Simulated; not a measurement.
# Resistivity of LaPb₃ from phonon scattering

LaPb₃ (space group Pm3̄m, No. 221), with a = 4.881 Å. Computed with PBEsol: phonons by linear response on 3 × 3 × 3 wavevectors and couplings interpolated to a 16 × 16 × 16 mesh, at the computed lattice constants.

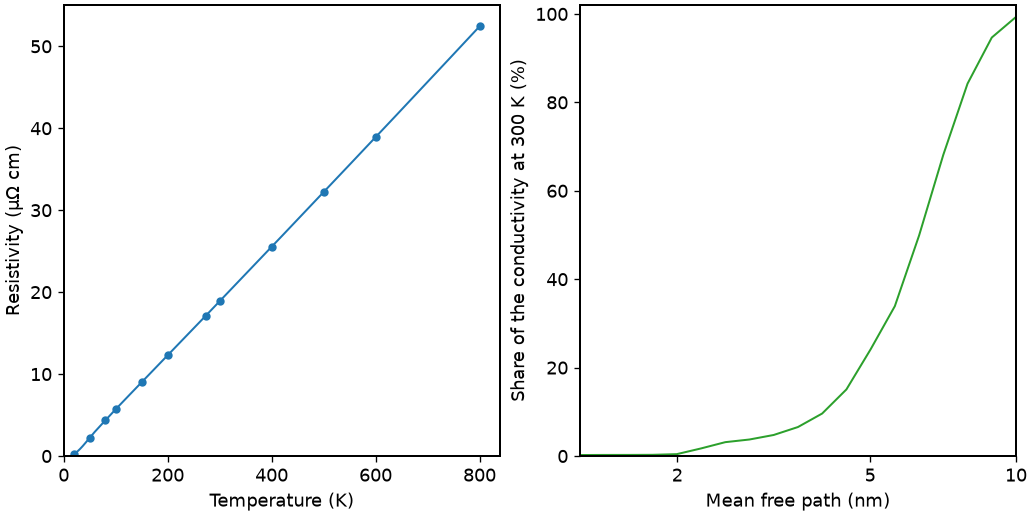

At 300 K scattering by phonons gives 18.9 μΩ cm. Above room temperature the resistivity rises as T to the power 1.04, almost in proportion to T. At 300 K electrons with mean free paths under 6.3 nm carry half of the current; wires thinner than that conduct clearly worse than the bulk. Between the two finest meshes of electron states the value at 300 K still changes by 8 %. Impurities, defects and surfaces, which add to the resistivity of a real sample, are left out.

Spin–orbit coupling is left out; with Pb in the crystal it can change these values noticeably.

The run (DFPT phonons and electron-phonon coupling, PBEsol, LaPb3, 4 atoms, k-mesh 12×12×12, cutoff 420 eV, q-mesh 3×3×3, dense mesh 16×16×16) took 58 s on 1 × NVIDIA GB200 (shared by up to 2 runs) with 16 threads of Arm Neoverse V2, shared host.
